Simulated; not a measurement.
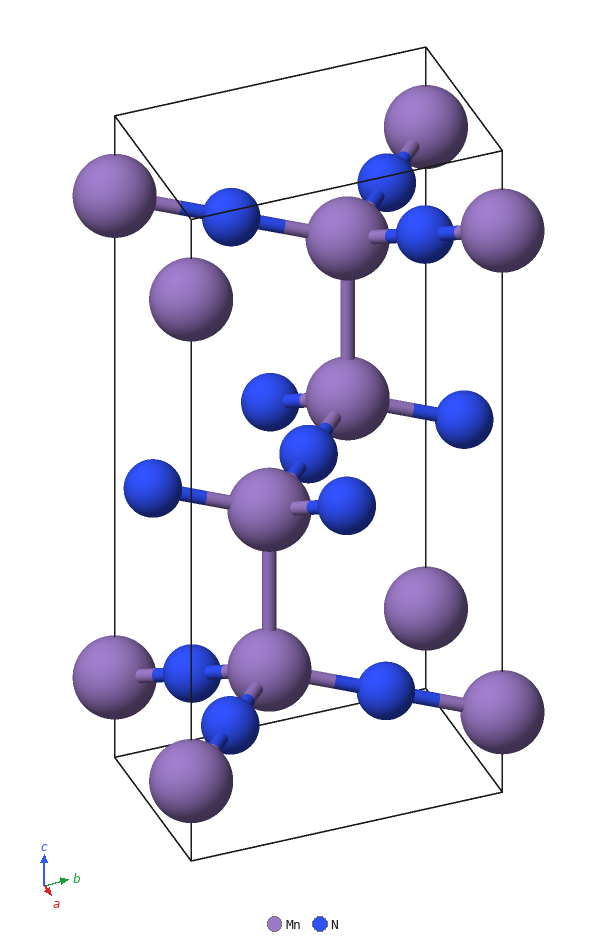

Shown here is a ball-and-stick view of the crystal, taken slightly off an axis. The conventional unit cell is outlined; an atom on or near a face, edge or corner is repeated at each equivalent position. Cell: a = 5.68 Å, b = 5.68 Å, c = 9.18 Å, α = 90.00°, β = 90.00°, γ = 120.00°.

Origin of the cell: a structure type filled with these elements by a generator (whether the compound takes this form wasn't checked). Earlier steps of the study, as a rule a relaxation of our own, may have changed the cell and positions, so they can lie some per cent off the listed ones. It was the input of a calculation with the program.

### Describe the crystal.

Its composition is Mn2N3. The symmetry is that of R-3m (No. 166), on a rhombohedral (trigonal R) lattice. In the cell are 6 Mn, 9 N, which makes 3 formula units. The coordination shell of Mn holds three N and one Mn in a distorted tetrahedral arrangement (about 1.7 Å to N, 2.3 Å to Mn). Each N has two Mn in a linear arrangement at about 1.7 Å. The bonds build a three-dimensional framework.

Results below were computed with DFT PBE, scalar-relativistic, plane waves, PAW; the settings were a 420 eV plane-wave basis, k-points about 0.12 Å⁻¹ apart, Gaussian smearing of 0.1 eV, no spin polarisation (a spin-restricted run, not always the ground state).

### Metal or not?

A metal: bands cross the Fermi level.

### How charged are the atoms, by the Bader scheme?

Mn +1.29 e; N -0.86 e.

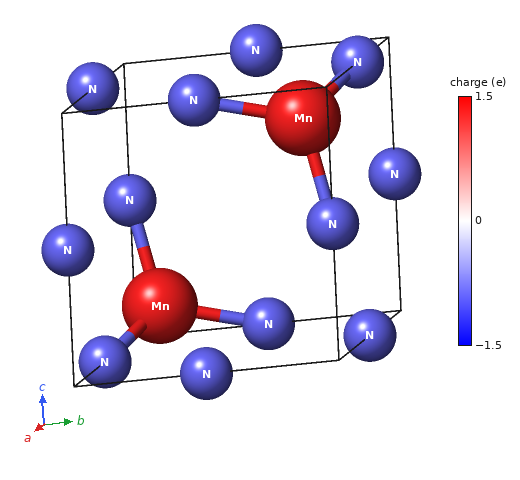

The atoms coloured by those charges. The run's cell of 5 atoms is drawn, so axes and origin can differ from the first picture.

### Is this an equilibrium geometry for the method given?

Yes. All forces vanish to within 0.01 eV/Å. The pressure is 0.0 GPa, close to zero.

Time and hardware: the PBE single point behind this (5 atoms in its input) took 2.2 min (wall time) on one thread of Arm Neoverse V1, with a peak memory of 0.84 GiB. The command was `dft run input.yaml --threads 1 --pin off --max-ram 2560MiB --backend cpu --events-out ev --progress --plain --runs-dir out`. The host was shared, so the time is rough. The program was a development build.
